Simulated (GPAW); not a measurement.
AlN (F-43m): refractive index against wavelength

The refractive index of AlN (F-43m) below the direct gap (4.15 eV on the mesh) is read from one computed spectrum, n = √(Re ε).

The structure is cubic, space group F-43m (No. 216). The conventional cell has a = 4.368 Å, b = 4.368 Å, c = 4.368 Å, α = 90.00°, β = 90.00°, γ = 90.00°. Al on site a has 4 N at 1.89 Å as nearest neighbours. N on site d has 4 Al at 1.89 Å as nearest neighbours.

Method: GPAW 26.7.0, PBE, RPA, k-mesh 14×14×14, local fields up to 50 eV, Lorentzian half width 0.12 eV.

Launch of the response step: `OMP_NUM_THREADS=1 python df.py`. The run took 35 s, its band step included, on 1 thread of Arm Neoverse V1, on a shared host.

```tsv
wavelength (nm)	photon energy E (eV)	n
1310	0.946	2.1095
1064	1.165	2.1155
850	1.459	2.1257
700	1.771	2.1396
633	1.959	2.1496
532	2.331	2.1735
450	2.755	?
```

In the single-oscillator model n² − 1 = E₀E_d/(E₀² − E²), so 1/(n² − 1) = E₀/E_d − E²/(E₀E_d) is linear in E².

Working, on the rows shown:

| x = E² (eV²) | y = 1/(n² − 1) |
| --- | --- |
| 0.895757 | 0.289856 |
| 1.35784 | 0.287742 |
| 2.12762 | 0.284204 |
| 3.13716 | 0.279494 |
| 3.83641 | 0.276184 |
| 5.43137 | 0.268521 |

Means: x̄ = 2.7977, ȳ = 0.281. Σ(x − x̄)(y − ȳ) = -0.06708, Σ(x − x̄)² = 14.27. Slope = -0.06708 / 14.27 = -0.004701; intercept = ȳ − slope · x̄ = 0.29415. Turned back into n, the line misses the rows shown by at most 0.00032.

Question: Fill in the last column of the withheld row.

Answer: At x = 7.5912 the line gives y = 0.25847, that is 2.2066. The run gave 2.2092, so the extrapolation is off by 0.0026, 3 % of the range in the table.

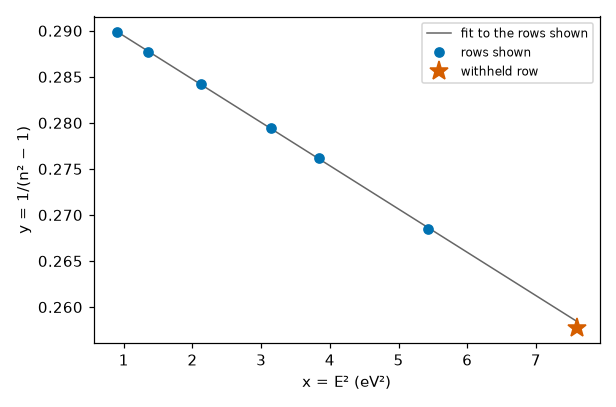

Refitted with all rows, the slope is -0.004794 and the intercept 0.29437. These give E₀ = √(intercept/−slope) = 7.84 eV and E_d = E₀/intercept = 26.6 eV; E₀ is 1.9 times the direct gap. The electronic limit at long wavelengths, without lattice vibrations, is n = √(1 + 1/intercept) = 2.097. Excitons are left out; PBE gaps are as a rule too small. The values come from a sum over the points of one k-mesh and carry its error, which grows as the direct gap shrinks. The local-field cutoff holds few shells of reciprocal vectors for this small cell, so ε∞ can read a few per cent high.

[Logs are printed without paths, hosts, clocks, repeated set-up lines and the standing remarks that a program may print on its own settings, such as how far it seeks lower states.]
